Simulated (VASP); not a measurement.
# Gap of SmClO, level by level, part 4 of 11

Aim: the band gap of SmClO at many levels of theory on one cell, with the cost of each. The start is a cell from a database of measured crystal structures.

VASP 6.6.1, plane waves and PAW; the level of theory is named at each step.

Still holding for the runs below: DFT+U on an f shell has many metastable occupations, and no search among them was made.

So far. Step 2 (Magnetic order: ferromagnetic): The run ends ferromagnetic with a largest moment of 4.92 μB, and the mesh shows a gap of 2.21 eV. Step 3 (Magnetic order: antiferromagnetic within the cell): The energy lies +0.3 meV an atom from the first pattern. The run ends antiferromagnetic with a largest moment of 4.92 μB, and the mesh shows a gap of 2.28 eV.

The database entry behind the starting cell differs from later determinations by our own check (rounded inner coordinates), so it need not match the best structure at ambient conditions.

### Step 4. Magnetic order: antiferromagnetic, q = (0, 0, 1/2)

Level of this step: PBEsol, DFT+U (Sm f 6 eV), spin-polarised from an antiferromagnetic start; plane waves and PAW (Sm, Cl, O) (VASP).

System of this step: SmClO. It takes space group P4/nmm (No. 129, tetragonal). The conventional cell has a = 3.982 Å, b = 3.982 Å, c = 6.721 Å, α = 90.00°, β = 90.00°, γ = 90.00°. Nearest to Sm lie 4 O at 2.30 Å and 6 Cl at 3.09 to 3.63 Å and 4 Sm at 3.63 Å. Nearest to Cl lie 6 Sm at 3.09 to 3.63 Å. Nearest to O lie 4 Sm at 2.30 Å. Farther neighbours and most contacts between anions are not listed.

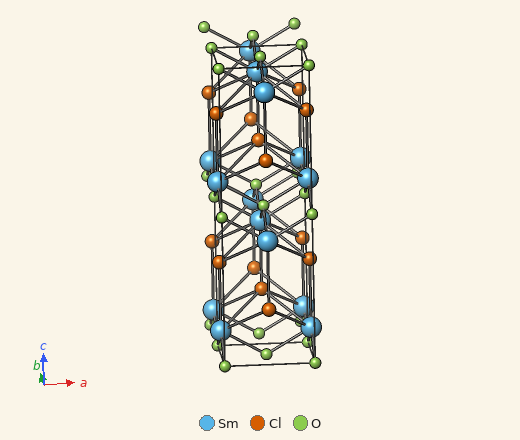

The cell of this step (samarium blue, chlorine orange, oxygen green). 1×2×1 cells are drawn. Some periodic images of atoms are drawn too.

Next, a pattern with opposite moments, which needs a doubled cell; q is given in the reciprocal vectors of the primitive cell.

INCAR

```
SYSTEM = SmClO
PREC = Accurate
ENCUT = 520
EDIFF = 1E-06
NELM = 150
ISMEAR = -1
SIGMA = 0.05
LREAL = .FALSE.
ALGO = Normal
GGA = PS
NBANDS = 77
ISPIN = 2
MAGMOM = 5 -5 5 -5 0 0 0 0 0 0 0 0
LDAU = .TRUE.
LDAUTYPE = 2
LDAUL = 3 -1 -1
LDAUU = 6 0 0
LDAUJ = 0 0 0
LDAUPRINT = 1
LASPH = .TRUE.
LMAXMIX = 6
AMIX = 0.2
BMIX = 1E-04
AMIX_MAG = 0.8
BMIX_MAG = 1E-04
LORBIT = 11
LWAVE = .FALSE.
LCHARG = .FALSE.
KPAR = 8
ISIF = 2
```

POSCAR

```
SmClO
1.0
    3.9820000000      0.0000000000      0.0000000000
    0.0000000000      3.9820000000      0.0000000000
    0.0000000000      0.0000000000     13.4420000000
Sm Cl O
4 4 4
Direct
    0.0000000000      0.5000000000      0.0850000000
    0.0000000000      0.5000000000      0.5850000000
    0.5000000000      0.0000000000      0.4150000000
    0.5000000000      0.0000000000      0.9150000000
    0.0000000000      0.5000000000      0.3150000000
    0.0000000000      0.5000000000      0.8150000000
    0.5000000000      0.0000000000      0.1850000000
    0.5000000000      0.0000000000      0.6850000000
    0.0000000000      0.0000000000      0.0000000000
    0.0000000000      0.0000000000      0.5000000000
    0.5000000000      0.5000000000      0.0000000000
    0.5000000000      0.5000000000      0.5000000000
```

KPOINTS

```
Automatic mesh
0
Gamma
6 6 2
0 0 0
```

PAW data sets: Sm, Cl and O (PBE family, release 64).

Launch:

```bash
$ mpirun -np 8 vasp_std
```

What it wrote:

```text
[banner, memory and clock lines left out]
running    8 mpi-ranks, on    1 nodes
 distrk:  each k-point on    1 cores,    8 groups
 distr:  one band on    1 cores,    1 groups

 POSCAR found type information on POSCAR SmClO
 POSCAR found :  3 types and      12 ions
 [... a notice as in an earlier step ...]

 [... a notice as in an earlier step ...]

 LDA part: xc-table for (Slater+PW92), standard interpolation
 POSCAR, INCAR and KPOINTS ok, starting setup
 FFT: planning ... GRIDC
 FFT: planning ... GRID_SOFT
 FFT: planning ... GRID
 WAVECAR not read
 entering main loop
       N       E                     dE             d eps       ncg     rms          rms(c)
DAV:   1     0.189214857434E+04    0.18921E+04   -0.31958E+04  9197   0.613E+03
DAV:   2     0.685759649562E+03   -0.12064E+04   -0.10912E+04  9754   0.140E+03
DAV:   3     0.151076513132E+03   -0.53468E+03   -0.44973E+03  8593   0.415E+02
DAV:   4    -0.291164084170E+02   -0.18019E+03   -0.16198E+03 10279   0.240E+02
DAV:   5    -0.720102433101E+02   -0.42894E+02   -0.41501E+02 12086   0.136E+02    0.428E+02
DAV:   6    -0.814392056015E+02   -0.94290E+01   -0.81542E+01 12263   0.970E+01    0.386E+02
DAV:   7    -0.901257590725E+02   -0.86866E+01   -0.31061E+01 12304   0.115E+02    0.265E+02
DAV:   8    -0.923873600155E+02   -0.22616E+01   -0.23485E+01 12305   0.542E+01    0.213E+02
DAV:   9    -0.930527376280E+02   -0.66538E+00   -0.10425E+01 12320   0.225E+01    0.106E+02
DAV:  10    -0.942214716511E+02   -0.11687E+01   -0.16301E+00 12240   0.291E+01    0.678E+01
DAV:  11    -0.956388777110E+02   -0.14174E+01   -0.13267E+00 12256   0.651E+01    0.423E+01
DAV:  12    -0.966346029936E+02   -0.99573E+00   -0.40599E+00 12312   0.352E+01    0.532E+01
DAV:  13    -0.968743459064E+02   -0.23974E+00   -0.25055E+00 12320   0.164E+01    0.176E+01
DAV:  14    -0.969558500470E+02   -0.81504E-01   -0.91294E-01 12304   0.700E+00    0.273E+01
DAV:  15    -0.969675181812E+02   -0.11668E-01   -0.27114E-01 12320   0.444E+00    0.196E+01
DAV:  16    -0.969779871619E+02   -0.10469E-01   -0.82011E-02 12280   0.241E+00    0.794E+00
DAV:  17    -0.969716114243E+02    0.63757E-02   -0.29606E-02 12320   0.150E+00    0.123E+01
DAV:  18    -0.969690179203E+02    0.25935E-02   -0.38648E-02 12296   0.148E+00    0.187E+01
DAV:  19    -0.969690308079E+02   -0.12888E-04   -0.14363E-02 12304   0.971E-01    0.585E+00
DAV:  20    -0.969689903507E+02    0.40457E-04   -0.77883E-03 12240   0.186E+00    0.759E-01
DAV:  21    -0.969696033983E+02   -0.61305E-03   -0.11847E-02 12296   0.972E-01    0.256E+00
DAV:  22    -0.969697046972E+02   -0.10130E-03   -0.50421E-03 12296   0.504E-01    0.119E+00
DAV:  23    -0.969697608738E+02   -0.56177E-04   -0.12892E-03 12320   0.238E-01    0.523E-01
DAV:  24    -0.969697924061E+02   -0.31532E-04   -0.76747E-04 12272   0.248E-01    0.784E-01
DAV:  25    -0.969698233405E+02   -0.30934E-04   -0.40999E-04 12320   0.149E-01    0.143E-01
DAV:  26    -0.969698333436E+02   -0.10003E-04   -0.16768E-04 12312   0.926E-02    0.294E-01
DAV:  27    -0.969698392217E+02   -0.58781E-05   -0.52545E-05 12320   0.462E-02    0.363E-01
DAV:  28    -0.969698403091E+02   -0.10874E-05   -0.25050E-05 11720   0.406E-02    0.360E-01
DAV:  29    -0.969698409218E+02   -0.61271E-06   -0.24272E-05 11432   0.324E-02    0.267E-01
DAV:  30    -0.969698410669E+02   -0.14503E-06   -0.95856E-06  9520   0.266E-02
   1 F= -.96969841E+02 E0= -.96969841E+02  d E =-.176890E-09  mag=    -0.0000
```

The job ended after 3.6 min (8 MPI ranks of Intel Xeon 6975P-C (Granite Rapids), shared host; peak memory 5.4 GiB; 29 min of CPU time).

OUTCAR, selected parts (step 4):

```text
  LATTYP: Found a simple tetragonal cell.
 ALAT       =     3.9820000000
 C/A-ratio  =     3.3756906077

 Found     20 irreducible k-points:

   k-points           NKPTS =     20   k-points in BZ     NKDIM =     20   number of bands    NBANDS=     77

   dimension x,y,z NGX =    30 NGY =   30 NGZ =  100
   dimension x,y,z NGXF=    60 NGYF=   60 NGZF=  200

   ENCUT  =  520.0 eV  38.22 Ry    6.18 a.u.   7.40  7.40 24.99*2*pi/ulx,y,z

   NELECT =     116.0000    total number of electrons

atom =   1  type =  1  l = 3

 onsite density matrix

spin component  1

  0.9933 -0.0000  0.0011  0.0000  0.0000  0.0000  0.0000
 -0.0000  0.9936  0.0000  0.0000 -0.0000 -0.0000  0.0000
  0.0011  0.0000  0.9930 -0.0000  0.0000  0.0000  0.0000
  0.0000  0.0000 -0.0000  0.0248  0.0000 -0.0000  0.0000
  0.0000 -0.0000  0.0000  0.0000  0.9930 -0.0000 -0.0011
  0.0000 -0.0000  0.0000 -0.0000 -0.0000  0.0368  0.0000
  0.0000  0.0000  0.0000  0.0000 -0.0011  0.0000  0.9933

spin component  2

  0.0088  0.0000  0.0013 -0.0000  0.0000 -0.0000  0.0000
  0.0000  0.0069 -0.0000 -0.0000  0.0000 -0.0000 -0.0000
  0.0013 -0.0000  0.0052  0.0000  0.0000 -0.0000  0.0000
 -0.0000 -0.0000  0.0000  0.0119  0.0000  0.0000 -0.0000
  0.0000  0.0000  0.0000  0.0000  0.0052  0.0000 -0.0013
 -0.0000 -0.0000 -0.0000  0.0000  0.0000  0.0200 -0.0000
  0.0000 -0.0000  0.0000 -0.0000 -0.0013 -0.0000  0.0088

 occupancies and eigenvectors

  o =  0.0048  v =  0.0000  0.0000  0.0000  0.0000  0.0000  0.0000  0.0000  0.0000  0.0000 -0.0000  0.0000  0.9536 -0.0000  0.3009      0.0000  0.0000  0.0000  0.0000  0.0000  0.0000  0.0000  0.0000  0.0000  0.0000  0.0000  0.0000  0.0000  0.0000
  o =  0.0048  v =  0.0000  0.0000  0.0000  0.0000  0.0000  0.0000  0.0000 -0.3009  0.0000  0.9536 -0.0000  0.0000 -0.0000  0.0000      0.0000  0.0000  0.0000  0.0000  0.0000  0.0000  0.0000  0.0000  0.0000  0.0000  0.0000  0.0000  0.0000  0.0000
  o =  0.0069  v =  0.0000  0.0000  0.0000  0.0000  0.0000  0.0000  0.0000  0.0000 -1.0000  0.0000 -0.0000 -0.0000  0.0000  0.0000      0.0000  0.0000  0.0000  0.0000  0.0000  0.0000  0.0000  0.0000  0.0000  0.0000  0.0000  0.0000  0.0000  0.0000
  o =  0.0092  v =  0.0000  0.0000  0.0000  0.0000  0.0000  0.0000  0.0000  0.0000 -0.0000  0.0000  0.0000  0.3009 -0.0000 -0.9536      0.0000  0.0000  0.0000  0.0000  0.0000  0.0000  0.0000  0.0000  0.0000  0.0000  0.0000  0.0000  0.0000  0.0000
  o =  0.0092  v =  0.0000  0.0000  0.0000  0.0000  0.0000  0.0000  0.0000 -0.9536  0.0000 -0.3009  0.0000 -0.0000  0.0000 -0.0000      0.0000  0.0000  0.0000  0.0000  0.0000  0.0000  0.0000  0.0000  0.0000  0.0000  0.0000  0.0000  0.0000  0.0000
  o =  0.0119  v =  0.0000  0.0000  0.0000  0.0000  0.0000  0.0000  0.0000  0.0000  0.0000 -0.0000 -1.0000  0.0000  0.0000 -0.0000      0.0000  0.0000  0.0000  0.0000  0.0000  0.0000  0.0000  0.0000  0.0000  0.0000  0.0000  0.0000  0.0000  0.0000
  o =  0.0200  v =  0.0000  0.0000  0.0000  0.0000  0.0000  0.0000  0.0000  0.0000 -0.0000  0.0000  0.0000  0.0000  1.0000 -0.0000      0.0000  0.0000  0.0000  0.0000  0.0000  0.0000  0.0000  0.0000  0.0000  0.0000  0.0000  0.0000  0.0000  0.0000
  o =  0.0248  v =  0.0000  0.0000  0.0000 -1.0000  0.0000 -0.0000  0.0000  0.0000  0.0000  0.0000  0.0000  0.0000  0.0000  0.0000      0.0000  0.0000  0.0000  0.0000  0.0000  0.0000  0.0000  0.0000  0.0000  0.0000  0.0000  0.0000  0.0000  0.0000
  o =  0.0368  v = -0.0000 -0.0000 -0.0000 -0.0000  0.0000  1.0000  0.0000  0.0000  0.0000  0.0000  0.0000  0.0000  0.0000  0.0000      0.0000  0.0000  0.0000  0.0000  0.0000  0.0000  0.0000  0.0000  0.0000  0.0000  0.0000  0.0000  0.0000  0.0000
  o =  0.9921  v = -0.0000  0.0000  0.0000  0.0000  0.7455 -0.0000  0.6665  0.0000  0.0000  0.0000  0.0000  0.0000  0.0000  0.0000      0.0000  0.0000  0.0000  0.0000  0.0000  0.0000  0.0000  0.0000  0.0000  0.0000  0.0000  0.0000  0.0000  0.0000
  o =  0.9921  v = -0.6665  0.0000  0.7455 -0.0000 -0.0000 -0.0000 -0.0000  0.0000  0.0000  0.0000  0.0000  0.0000  0.0000  0.0000      0.0000  0.0000  0.0000  0.0000  0.0000  0.0000  0.0000  0.0000  0.0000  0.0000  0.0000  0.0000  0.0000  0.0000
  o =  0.9936  v =  0.0000  1.0000  0.0000  0.0000  0.0000  0.0000 -0.0000  0.0000  0.0000  0.0000  0.0000  0.0000  0.0000  0.0000      0.0000  0.0000  0.0000  0.0000  0.0000  0.0000  0.0000  0.0000  0.0000  0.0000  0.0000  0.0000  0.0000  0.0000
  o =  0.9943  v = -0.0000 -0.0000 -0.0000  0.0000  0.6665 -0.0000 -0.7455  0.0000  0.0000  0.0000  0.0000  0.0000  0.0000  0.0000      0.0000  0.0000  0.0000  0.0000  0.0000  0.0000  0.0000  0.0000  0.0000  0.0000  0.0000  0.0000  0.0000  0.0000
  o =  0.9943  v =  0.7455 -0.0000  0.6665  0.0000  0.0000  0.0000 -0.0000  0.0000  0.0000  0.0000  0.0000  0.0000  0.0000  0.0000      0.0000  0.0000  0.0000  0.0000  0.0000  0.0000  0.0000  0.0000  0.0000  0.0000  0.0000  0.0000  0.0000  0.0000

atom =   2  type =  1  l = 3

 onsite density matrix

spin component  1

  0.0088  0.0000  0.0013  0.0000 -0.0000  0.0000  0.0000
  0.0000  0.0069  0.0000  0.0000  0.0000  0.0000 -0.0000
  0.0013  0.0000  0.0052 -0.0000 -0.0000  0.0000  0.0000
  0.0000  0.0000 -0.0000  0.0119 -0.0000 -0.0000 -0.0000
 -0.0000  0.0000 -0.0000 -0.0000  0.0052 -0.0000 -0.0013
  0.0000  0.0000  0.0000 -0.0000 -0.0000  0.0200  0.0000
  0.0000 -0.0000  0.0000 -0.0000 -0.0013  0.0000  0.0088

[...]
o =  0.9943  v =  0.0000  0.0000  0.0000  0.0000  0.0000  0.0000  0.0000 -0.7455  0.0000 -0.6665 -0.0000 -0.0000 -0.0000 -0.0000      0.0000  0.0000  0.0000  0.0000  0.0000  0.0000  0.0000  0.0000  0.0000  0.0000  0.0000  0.0000  0.0000  0.0000
  o =  0.9943  v =  0.0000  0.0000  0.0000  0.0000  0.0000  0.0000  0.0000  0.0000 -0.0000 -0.0000 -0.0000 -0.6665  0.0000  0.7455      0.0000  0.0000  0.0000  0.0000  0.0000  0.0000  0.0000  0.0000  0.0000  0.0000  0.0000  0.0000  0.0000  0.0000

 E-fermi :   3.3380

 spin component 1
 k-point     1 :       0.0000    0.0000    0.0000
  band No.  band energies     occupation
    ...
     54       1.6687      1.00000
     55       2.0764      1.00000
     56       2.0764      1.00000
     57       2.2395      1.00000
     58       2.2395      1.00000
     59       4.5305      0.00000
     60       4.5672      0.00000
     61       4.7288      0.00000
     62       4.7872      0.00000
     63       6.7903      0.00000
    ...

 k-point     2 :       0.1667    0.0000    0.0000
  band No.  band energies     occupation
    ...
     54       1.8741      1.00000
     55       1.8885      1.00000
     56       1.9061      1.00000
     57       2.0598      1.00000
     58       2.1598      1.00000
     59       4.5362      0.00000
     60       4.5991      0.00000
     61       4.7991      0.00000
     62       4.8316      0.00000
     63       7.0642      0.00000
    ...

 k-point     3 :       0.3333    0.0000    0.0000
  band No.  band energies     occupation
    ...
     54       1.5293      1.00000
     55       1.6031      1.00000
     56       1.8931      1.00000
     57       1.9586      1.00000
     58       2.0580      1.00000
     59       4.5587      0.00000
     60       4.6306      0.00000
     61       4.9133      0.00000
     62       4.9169      0.00000
     63       7.0802      0.00000
    ...

 k-point     4 :       0.5000    0.0000    0.0000
  band No.  band energies     occupation
    ...
     54       1.2585      1.00000
     55       1.5790      1.00000
     56       1.5790      1.00000
     57       1.8561      1.00000
     58       1.8561      1.00000
     59       4.6030      0.00000
     60       4.6030      0.00000
     61       4.9674      0.00000
     62       4.9674      0.00000
     63       7.1240      0.00000
    ...

  Total       -1.3039278     -1.3039278     -0.5853637      0.0000000      0.0000000      0.0000000
  in kB       -9.8016172     -9.8016172     -4.4001754      0.0000000      0.0000000      0.0000000
  external PRESSURE =      -8.0011366 kB  Pullay stress =       0.0000000 kB

  energy-cutoff  :      520.00
  volume of cell :      213.14
      direct lattice vectors                 reciprocal lattice vectors
     3.982000000  0.000000000  0.000000000     0.251130085  0.000000000  0.000000000
     0.000000000  3.982000000  0.000000000     0.000000000  0.251130085  0.000000000
     0.000000000  0.000000000 13.442000000     0.000000000  0.000000000  0.074393691

 POSITION                                       TOTAL-FORCE (eV/Angst)
 -----------------------------------------------------------------------------------
      0.00000      1.99100      1.14257        -0.000000      0.000000      0.440714
      0.00000      1.99100      7.86357        -0.000000      0.000000      0.440714
      1.99100      0.00000      5.57843         0.000000     -0.000000     -0.440714
      1.99100      0.00000     12.29943         0.000000     -0.000000     -0.440714
      0.00000      1.99100      4.23423         0.000000      0.000000     -0.075936
      0.00000      1.99100     10.95523         0.000000      0.000000     -0.075936
      1.99100      0.00000      2.48677        -0.000000     -0.000000      0.075936
      1.99100      0.00000      9.20777         0.000000     -0.000000      0.075936
      0.00000      0.00000      0.00000        -0.000000      0.000000      0.000000
      0.00000      0.00000      6.72100        -0.000000      0.000000      0.000000
      1.99100      1.99100      0.00000        -0.000000     -0.000000      0.000000
      1.99100      1.99100      6.72100         0.000000      0.000000      0.000000
 -----------------------------------------------------------------------------------
    total drift:                                0.000000      0.000000      0.000000

  FREE ENERGIE OF THE ION-ELECTRON SYSTEM (eV)
  ---------------------------------------------------
  free  energy   TOTEN  =       -96.9698410669 eV

  energy  without entropy=      -96.9698410667  energy(sigma->0) =      -96.96984107

 total charge
# of ion       s       p       d       f       tot
--------------------------------------------------
    1        2.023   5.642   0.581   5.085  13.332
    2        2.023   5.642   0.581   5.085  13.332
    3        2.023   5.642   0.581   5.085  13.332
    4        2.023   5.642   0.581   5.085  13.332
    5        1.586   3.529   0.000   0.000   5.115
    6        1.586   3.529   0.000   0.000   5.115
    7        1.586   3.529   0.000   0.000   5.115
    8        1.586   3.529   0.000   0.000   5.115
    9        1.559   3.479   0.000   0.000   5.038
   10        1.559   3.479   0.000   0.000   5.038
   11        1.559   3.479   0.000   0.000   5.038
   12        1.559   3.479   0.000   0.000   5.038
--------------------------------------------------
tot         20.669  50.600   2.325  20.341  93.936

 magnetization (x)
# of ion       s       p       d       f       tot
--------------------------------------------------
    1       -0.013  -0.078   0.052   4.956   4.917
    2        0.013   0.078  -0.052  -4.956  -4.917
    3       -0.013  -0.078   0.052   4.956   4.917
    4        0.013   0.078  -0.052  -4.956  -4.917
    5       -0.001  -0.017   0.000   0.000  -0.018
    6        0.001   0.017   0.000   0.000   0.018
    7       -0.001  -0.017   0.000   0.000  -0.018
    8        0.001   0.017   0.000   0.000   0.018
    9        0.000   0.000   0.000   0.000   0.000
   10        0.000   0.000   0.000   0.000   0.000
   11        0.000   0.000   0.000   0.000   0.000
   12        0.000   0.000   0.000   0.000   0.000
--------------------------------------------------
tot          0.000   0.000   0.000  -0.000  -0.000

[... 2 parts as in an earlier step ...]

[... 6 further parts left out ...]
```

Numbers from this step:

- electronic steps: 30
- electrons: 116
- bands: 77
- irreducible k points: 20
- free energy (TOTEN): -96.9698 eV
- Fermi energy: 3.338 eV
- pressure: -0.8001 GPa
- conduction bottom at k: 0, 0, 0.5
- gap on the k-mesh: 2.291 eV
- least direct gap on the k-mesh: 2.291 eV

Spin moment in the PAW sphere by atom:

```csv
atom,spin moment in the PAW sphere (μB)
Sm1,4.92
Sm2,-4.92
Sm3,4.92
Sm4,-4.92
Cl5,-0.02
Cl6,0.02
Cl7,-0.02
Cl8,0.02
O9,0.00
O10,0.00
O11,0.00
O12,0.00
```

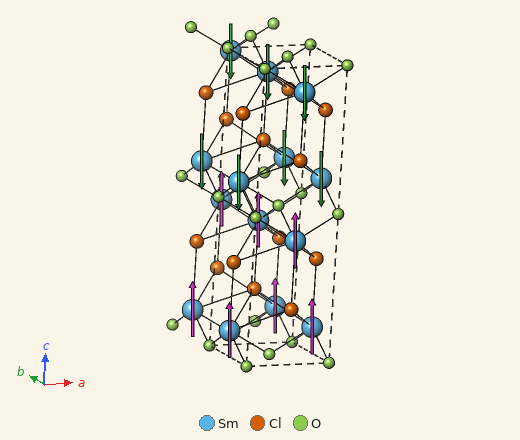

Spin moment in the PAW sphere as arrows, the longest 4.92 μB. Up and down stand for the sign. Arrows give size and sign along the axis of quantisation, drawn up and down the page. The two directions have two colours. 1×2×1 cells are drawn. Some periodic images of atoms are drawn too.

Force by atom:

```csv
atom,x (eV/Å),y (eV/Å),z (eV/Å),size
Sm1,0.000,0.000,0.441,0.441
Sm2,0.000,0.000,0.441,0.441
Sm3,0.000,0.000,-0.441,0.441
Sm4,0.000,0.000,-0.441,0.441
Cl5,0.000,0.000,-0.076,0.076
Cl6,0.000,0.000,-0.076,0.076
Cl7,0.000,0.000,0.076,0.076
Cl8,0.000,0.000,0.076,0.076
O9,0.000,0.000,0.000,0.000
O10,0.000,0.000,0.000,0.000
O11,0.000,0.000,0.000,0.000
O12,0.000,0.000,0.000,0.000
```

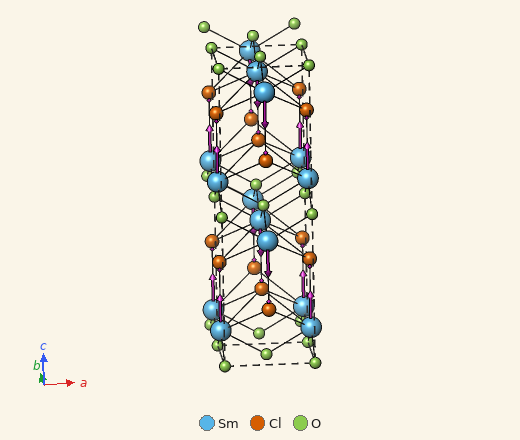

Force as arrows, the longest 0.441 eV/Å. 1×2×1 cells are drawn. Some periodic images of atoms are drawn too.

The energy lies +0.2 meV an atom from the first pattern. The run ends antiferromagnetic with a largest moment of 4.92 μB, and the mesh shows a gap of 2.29 eV.

(Part 4 of 11 ends here.)

[Lines on the potential files, build, host, timing and source positions are cut from VASP's logs without a mark.]

[Logs are printed without paths, hosts, clocks, repeated set-up lines and the standing remarks that a program may print on its own settings, such as how far it seeks lower states.]

[Hosts, paths, dates, database ids (printed as entryN), source tags and the programs' standing remarks are cut or masked in the printed files.]

[A measured line is paired with the nearest computed mode of its activity, which favours agreement.]

[In band tables of VASP the shares of atoms and orbitals are scaled to a sum of 1 inside the atoms' spheres.]
